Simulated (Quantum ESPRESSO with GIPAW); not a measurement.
# KCaF₃: ¹⁹F shift tensor and powder pattern

KCaF₃ (space group Pm3̄m, No. 221). GIPAW with PBEsol, as programmed for Quantum ESPRESSO, gave the shielding tensors, after the atoms had been relaxed in the given cell. The plot shows what the F site would give in a powder that doesn't spin, from the shielding tensor alone; couplings to other nuclei are left out, and 3.8 ppm of broadening is added. No reference line is used, so all values count from the isotropic shift.

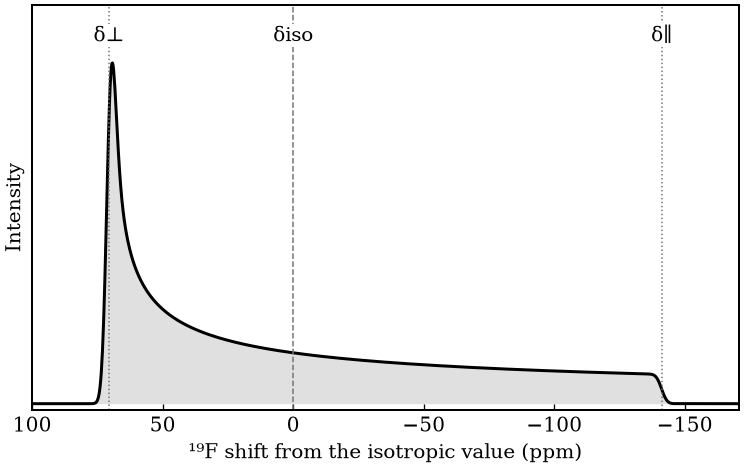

Each F atom has two Ca and four K at 2.24 to 3.17 Å. Two of the three principal shifts coincide, so the pattern has one high edge at δ⊥ = 70.6 ppm, where the field lies across the unique axis, and runs out at δ∥ = −141.1 ppm, where it lies along it. Far more crystallites have the axis across the field than along it, which is why the edge at δ⊥ is the high one. The span is 211.7 ppm. Fast spinning at the magic angle would gather all this into one line at zero, the mean of the three. The run says nothing on whether this crystal structure is the stable one.

Unless a measurement is named, the values are calculated.

Measured cost of this study's runs, whether or not they are used above (PBEsol, KCaF3, 5 atoms, k-mesh 4×4×4, cutoff 55 Ry), all on 4 MPI ranks of Arm Neoverse V2, shared host:

| program | run | wall time |
| --- | --- | --- |
| Quantum ESPRESSO's pw.x | SCF | 15 s |
| Quantum ESPRESSO's gipaw.x | NMR shieldings | 69 s |

Each time is that of one step. Some steps read the files of earlier runs, which need not all be listed here.

[This study's Quantum ESPRESSO runs used a patched development version (8.0dev).]
